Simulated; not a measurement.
**C2H8GaN: geometry relaxation (part 1 of 2)**

The run: geometry relaxation of C2H8GaN. Method and program: RKS PBE0-D4/def2-TZVP.

The geometry is a transition state displaced along its imaginary mode. The reaction was set up to form N2–H4 and to break Ga1–N2 and Ga1–H4 (atoms counted from 1 in the order of the input); sticks are drawn by distance alone. Figures and captions count atoms from 1; the log counts them from 0 in places.

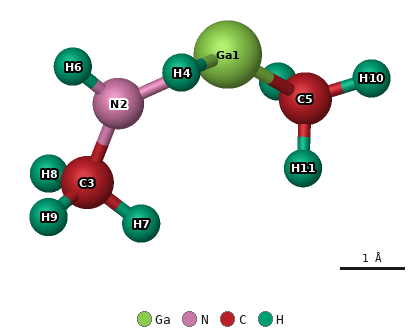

Figure 1. The input geometry (ball-and-stick view, seen at a tilt; atoms are numbered from 1 in the order of the input). Sticks mark near contacts.

### The input
```yaml
crystal:
  periodic: [false, false, false]
  atoms:
    - {symbol: Ga, position_ang: [-0.842092, -0.755178, 0.982546]}
    - {symbol: N, position_ang: [0.916727, -0.676905, 0.289070]}
    - {symbol: C, position_ang: [1.640068, 0.271337, -0.474535]}
    - {symbol: H, position_ang: [0.306689, -0.682996, 2.115195]}
    - {symbol: C, position_ang: [-2.101555, 0.260908, -0.180248]}
    - {symbol: H, position_ang: [1.488224, -1.455846, 0.627217]}
    - {symbol: H, position_ang: [1.025301, 1.166580, -0.605196]}
    - {symbol: H, position_ang: [1.880106, -0.128967, -1.457505]}
    - {symbol: H, position_ang: [2.577854, 0.592746, 0.002237]}
    - {symbol: H, position_ang: [-3.134879, 0.344598, 0.147814]}
    - {symbol: H, position_ang: [-1.677527, 1.265412, -0.276366]}
    - {symbol: H, position_ang: [-2.079116, -0.201588, -1.170329]}
basis:
  gaussian: {orbitals: def2-TZVP}
hamiltonian: {xc: pbe0, dispersion: d4}
relax: {f_tol: 0.005, max_steps: 200}
```

Hardware: 8 threads of Arm Neoverse V1, 23 GiB of memory available, shared host.

Run as:
```bash
dft run in.yaml --threads 8 --pin off --events-out ev --progress --plain --max-ram 19148MiB
```

### Log
```
Functional definition: PBE0
  name "PBE0"
  cite "Adamo & Barone, J. Chem. Phys. 110, 6158 (1999) doi:10.1063/1.478522"
  cite "Perdew, Burke & Ernzerhof, Phys. Rev. Lett. 77, 3865 (1996) doi:10.1103/PhysRevLett.77.3865"
  parent pbe
  parameter a = 0.25
  parameter kappa = 0.804
  parameter beta = 0.06672455060314922
  exchange = (1 - a)*pbe_x(kappa = kappa, mu = beta*pi^2/3) + a*exact_x
  correlation = pbe_c(beta = beta)
1280 factors; their error is unknown
mean field evaluation 1: about -56045.1508 eV, gradient 8.5e1 eV
mean field evaluation 2: about -55993.2985 eV, gradient 1.5e2 eV
mean field evaluation 4: about -56060.2900 eV, gradient 1.2e1 eV
mean field evaluation 8: about -56060.6409 eV, gradient 1.3e-1 eV
mean field evaluation 16: about -56060.8178 eV, gradient 3.8e-3 eV
mean field -56060.81782541 eV, -2060.1970556968 hartree, gradient 7.2e-5 eV, S^2 0.000000; 0 other end points of the search recorded, 0 dependent functions left out
the calculation of the forces begins
reference -56060.81785852 eV, -2060.1970569136 hartree; 29, 29 occupied and 160, 160 virtual orbitals, 1280 factors
relax step   1: F+E_penalty+E_count = -56061.00182220 eV  Δ(F+E_penalty+E_count) = +0.000e0 eV  max|allowed force component| = 1.387e0 eV/Å  Δτ_max = 0.0000 Å  (30 SCF iters, accepted)
these checks for a lower state are left out or cut short: starts, cluster_reference, orbital_swaps, neighbouring_geometries, increment
1280 factors; their error is unknown
mean field -56061.32629553 eV, -2060.2157416289 hartree, gradient 6.7e-5 eV, S^2 0.000000; 0 other end points of the search recorded, 0 dependent functions left out
[... from here on the field's lines of each further geometry are left out, up to the last ...]
relax step   2: F+E_penalty+E_count = -56061.50986951 eV  Δ(F+E_penalty+E_count) = -5.080e-1 eV  max|allowed force component| = 1.475e0 eV/Å  Δτ_max = 0.1974 Å  (31 SCF iters, accepted)
relax step   3: F+E_penalty+E_count = -56061.99704349 eV  Δ(F+E_penalty+E_count) = -4.872e-1 eV  max|allowed force component| = 1.293e0 eV/Å  Δτ_max = 0.1913 Å  (32 SCF iters, accepted)
relax step   4: F+E_penalty+E_count = -56062.37006178 eV  Δ(F+E_penalty+E_count) = -3.730e-1 eV  max|allowed force component| = 9.933e-1 eV/Å  Δτ_max = 0.1954 Å  (31 SCF iters, accepted)
relax step   5: F+E_penalty+E_count = -56062.59740380 eV  Δ(F+E_penalty+E_count) = -2.273e-1 eV  max|allowed force component| = 7.597e-1 eV/Å  Δτ_max = 0.1999 Å  (30 SCF iters, accepted)
relax step   6: F+E_penalty+E_count = -56062.77954232 eV  Δ(F+E_penalty+E_count) = -1.821e-1 eV  max|allowed force component| = 4.829e-1 eV/Å  Δτ_max = 0.1949 Å  (31 SCF iters, accepted)
relax step   7: F+E_penalty+E_count = -56062.90397438 eV  Δ(F+E_penalty+E_count) = -1.244e-1 eV  max|allowed force component| = 2.972e-1 eV/Å  Δτ_max = 0.2000 Å  (30 SCF iters, accepted)
relax step   8: F+E_penalty+E_count = -56062.98633903 eV  Δ(F+E_penalty+E_count) = -8.236e-2 eV  max|allowed force component| = 1.401e-1 eV/Å  Δτ_max = 0.2000 Å  (30 SCF iters, accepted)
relax step   9: F+E_penalty+E_count = -56063.02401779 eV  Δ(F+E_penalty+E_count) = -3.768e-2 eV  max|allowed force component| = 6.178e-2 eV/Å  Δτ_max = 0.1998 Å  (30 SCF iters, accepted)
relax step  10: F+E_penalty+E_count = -56063.01895215 eV  Δ(F+E_penalty+E_count) = +5.066e-3 eV  max|allowed force component| = 2.370e-1 eV/Å  Δτ_max = 0.1150 Å  (31 SCF iters, rejected (line search))
relax step  11: F+E_penalty+E_count = -56063.02749211 eV  Δ(F+E_penalty+E_count) = -3.474e-3 eV  max|allowed force component| = 3.253e-2 eV/Å  Δτ_max = 0.0575 Å  (29 SCF iters, accepted)
relax step  12: F+E_penalty+E_count = -56063.02505151 eV  Δ(F+E_penalty+E_count) = +2.441e-3 eV  max|allowed force component| = 2.776e-1 eV/Å  Δτ_max = 0.0901 Å  (31 SCF iters, rejected (line search))
relax step  13: F+E_penalty+E_count = -56063.02891220 eV  Δ(F+E_penalty+E_count) = -1.420e-3 eV  max|allowed force component| = 2.384e-2 eV/Å  Δτ_max = 0.0450 Å  (32 SCF iters, accepted)
relax step  14: F+E_penalty+E_count = -56063.02975027 eV  Δ(F+E_penalty+E_count) = -8.381e-4 eV  max|allowed force component| = 2.852e-2 eV/Å  Δτ_max = 0.0498 Å  (31 SCF iters, accepted)
relax step  15: F+E_penalty+E_count = -56063.02990029 eV  Δ(F+E_penalty+E_count) = -1.500e-4 eV  max|allowed force component| = 5.338e-2 eV/Å  Δτ_max = 0.0458 Å  (29 SCF iters, accepted)
relax step  16: F+E_penalty+E_count = -56063.03008054 eV  Δ(F+E_penalty+E_count) = -1.803e-4 eV  max|allowed force component| = 1.318e-2 eV/Å  Δτ_max = 0.0062 Å  (34 SCF iters, accepted)
relax step  17: F+E_penalty+E_count = -56063.03010805 eV  Δ(F+E_penalty+E_count) = -2.750e-5 eV  max|allowed force component| = 9.789e-3 eV/Å  Δτ_max = 0.0033 Å  (34 SCF iters, accepted)
the calculation of the forces begins
reference -56062.84610912 eV, -2060.2715937483 hartree; 29, 29 occupied and 160, 160 virtual orbitals, 1280 factors
relax step  18: F+E_penalty+E_count = -56063.03011436 eV  Δ(F+E_penalty+E_count) = -6.317e-6 eV  max|allowed force component| = 1.113e-3 eV/Å  Δτ_max = 0.0015 Å  (34 SCF iters, accepted)
1280 factors; their error is unknown
mean field evaluation 160: about -56062.8461 eV, gradient 3.9e-3 eV
```

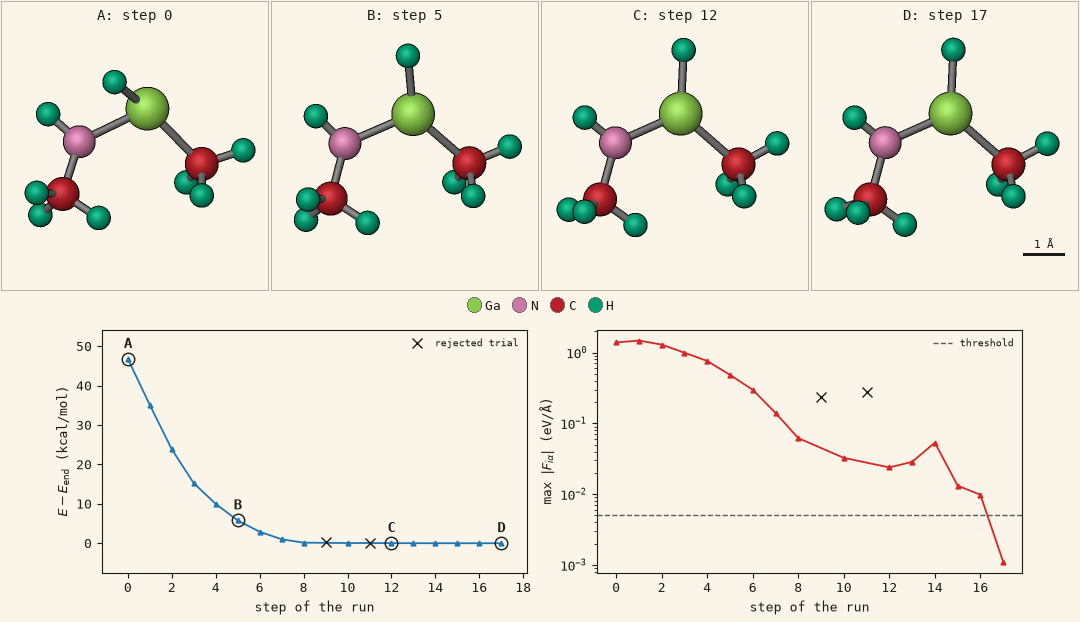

Figure 2. Frames of the relaxation (ball-and-stick view, seen at a tilt) above the curves, on which the letters mark them (the first geometry is step 0 here and step 1 in the log).

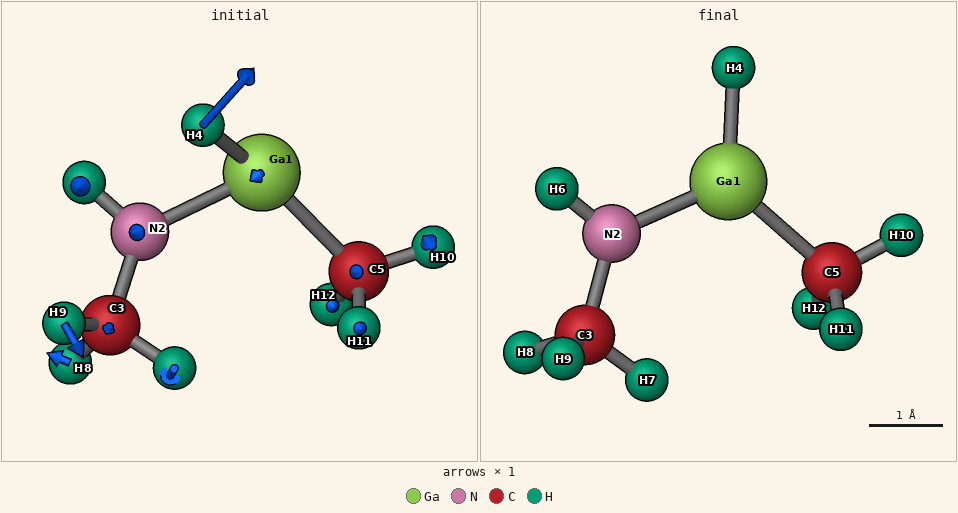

Figure 3. Before (left) and after (right) the relaxation, at one scale (ball-and-stick view, seen at a tilt). The blue arrows give the displacements, at true length. Over 17 geometry steps the energy falls by 46.8 kcal/mol. The largest force component goes from 1.4 to 0.0011 eV/Å. The line search rejected the trial steps at points 9, 11 (counted from 0) and went back. The largest move after the best rigid fit is that of H4, 1.49 Å. Largest moves by element: H 1.49 Å, N 0.30 Å, Ga 0.25 Å, C 0.22 Å. Distances before and after: Ga1–N2 1.892 → 1.821 Å, Ga1–H4 1.615 → 1.566 Å, Ga1–C5 1.993 → 1.964 Å, N2–C3 1.416 → 1.442 Å. Among the angles that change: N2–Ga1–H4 66.0° → 115.1°, H4–Ga1–C5 146.7° → 127.7°, Ga1–N2–H6 111.5° → 119.2°. (Atoms are counted from 1 in the order of the input.)

```
mean field -56062.84607457 eV, -2060.2715924786 hartree, gradient 5.7e-6 eV, S^2 0.000000; 1 other end points of the search recorded, 0 dependent functions left out
the calculation of the forces begins
reference -56062.84610912 eV, -2060.2715937483 hartree; 29, 29 occupied and 160, 160 virtual orbitals, 1280 factors
Total energy: -56063.03014891 eV, -2060.2783570859 hartree
Atom 0 at    -0.609607    -0.637829     0.964453 Å, force    -0.000095    -0.000122    -0.000073 eV/Å
Atom 1 at     1.125954    -0.520119     0.424488 Å, force    -0.000720    -0.000101     0.000150 eV/Å
Atom 2 at     1.657763     0.240646    -0.679294 Å, force     0.001113    -0.000075    -0.000383 eV/Å
Atom 3 at    -0.857930    -1.560972     2.204497 Å, force     0.000016     0.000190    -0.000261 eV/Å
Atom 4 at    -1.939965     0.383236    -0.058142 Å, force    -0.000130     0.000172     0.000046 eV/Å
Atom 5 at     1.832461    -1.034449     0.926129 Å, force    -0.000229     0.000136    -0.000112 eV/Å
Atom 6 at     0.851542     0.778709    -1.183866 Å, force    -0.000232    -0.000402     0.000451 eV/Å
Atom 7 at     2.141491    -0.393472    -1.433523 Å, force     0.000069     0.000209    -0.000047 eV/Å
Atom 8 at     2.393212     0.989759    -0.358618 Å, force    -0.000192     0.000190    -0.000117 eV/Å
Atom 9 at    -2.917836     0.364259     0.424258 Å, force    -0.000013    -0.000088     0.000209 eV/Å
Atom 10 at    -1.628822     1.424735    -0.167941 Å, force     0.000138     0.000052    -0.000058 eV/Å
Atom 11 at    -2.048461    -0.034403    -1.062540 Å, force     0.000275    -0.000160     0.000194 eV/Å
Dipole moment:     0.090531     0.055341    -0.095020 e Å
```

### Trajectory as extended XYZ (Å, eV, eV/Å), 18 frames, from step=1 to step=18
```
12
Properties=species:S:1:pos:R:3:forces:R:3 step=1 energy=-56061.00182
Ga   -0.8421   -0.7552    0.9825    0.8377   0.7943  -0.0420
N     0.9167   -0.6769    0.2891    0.2706  -0.7577   0.0218
C     1.6401    0.2713   -0.4745    0.0520   0.1523  -0.6204
H     0.3067   -0.6830    2.1152   -1.3865  -0.6426   1.0140
C    -2.1016    0.2609   -0.1802    0.0876  -0.2308   0.1614
H     1.4882   -1.4558    0.6272   -0.1474   0.6027  -0.0566
H     1.0253    1.1666   -0.6052    0.0815   0.0331  -0.1543
H     1.8801   -0.1290   -1.4575    0.2967   0.2021  -0.5101
H     2.5779    0.5927    0.0022   -0.0935  -0.0984   0.0031
H    -3.1349    0.3446    0.1478   -0.0109  -0.0399   0.1024
H    -1.6775    1.2654   -0.2764    0.0082   0.0064   0.0442
H    -2.0791   -0.2016   -1.1703    0.0040  -0.0214   0.0366
12
Properties=species:S:1:pos:R:3:forces:R:3 step=2 energy=-56061.50987
Ga   -0.8097   -0.7093    0.9825    1.4072   0.8028  -0.1410
N     0.9328   -0.6827    0.2572   -0.2574  -0.5180  -0.0082
C     1.6509    0.2698   -0.5167    0.0020   0.0320  -0.3633
H     0.1778   -0.7563    2.2456   -1.4748  -0.6222   0.7369
C    -2.0975    0.2599   -0.1738    0.0173  -0.2256   0.2059
H     1.5102   -1.4274    0.6366    0.0162   0.4203   0.0061
H     1.0361    1.1670   -0.6350    0.0777   0.0273  -0.1960
H     1.9112   -0.1094   -1.5069    0.2119   0.1651  -0.3473
H     2.5757    0.5886   -0.0141   -0.0317  -0.0341  -0.0895
H    -3.1302    0.3363    0.1610    0.0255  -0.0322   0.0904
H    -1.6811    1.2675   -0.2730   -0.0157   0.0058   0.0274
H    -2.0764   -0.2040   -1.1636    0.0220  -0.0211   0.0786
12
Properties=species:S:1:pos:R:3:forces:R:3 step=3 energy=-56061.99704
Ga   -0.7501   -0.6428    0.9780    1.0618   0.5539  -0.0474
N     0.9482   -0.6951    0.2228   -0.3429  -0.3408  -0.1083
C     1.6598    0.2673   -0.5525    0.0796   0.0511  -0.1471
H     0.0315   -0.8266    2.3468   -1.2927  -0.5002   0.5014
C    -2.0916    0.2556   -0.1617    0.0865  -0.1310   0.1903
H     1.5311   -1.4020    0.6469    0.1665   0.2663   0.0413
H     1.0440    1.1660   -0.6593    0.0761   0.0048  -0.2278
H     1.9366   -0.0916   -1.5488    0.1317   0.1204  -0.2095
H     2.5735    0.5852   -0.0287   -0.0016   0.0119  -0.1824
H    -3.1239    0.3269    0.1778    0.0779  -0.0548   0.1263
H    -1.6868    1.2676   -0.2708   -0.0779   0.0406  -0.0309
H    -2.0725   -0.2105   -1.1506    0.0350  -0.0221   0.0943
12
Properties=species:S:1:pos:R:3:forces:R:3 step=4 energy=-56062.37006
Ga   -0.6829   -0.5792    0.9747    0.2466   0.2306   0.2423
N     0.9608   -0.7090    0.1913    0.0532  -0.2916  -0.1678
C     1.6669    0.2657   -0.5824    0.1785   0.1107  -0.0309
H    -0.1340   -0.8970    2.4232   -0.9933  -0.3240   0.2085
C    -2.0772    0.2533   -0.1451    0.1794   0.0426   0.1245
H     1.5553   -1.3761    0.6596    0.1888   0.2331  -0.0184
H     1.0504    1.1645   -0.6879    0.0564  -0.0242  -0.2236
H     1.9562   -0.0790   -1.5821    0.0626   0.0575  -0.1021
H     2.5739    0.5873   -0.0489    0.0015   0.0287  -0.2212
H    -3.1076    0.3129    0.2044    0.1191  -0.0811   0.1669
H    -1.6978    1.2739   -0.2747   -0.1363   0.0489  -0.0729
H    -2.0643   -0.2172   -1.1322    0.0435  -0.0314   0.0945
```

The PBE0-D4/def2-TZVP run behind this (12 atoms in its input) took 33 s of wall time on 8 threads of Arm Neoverse V1. The machine was shared, and the program was a development build.
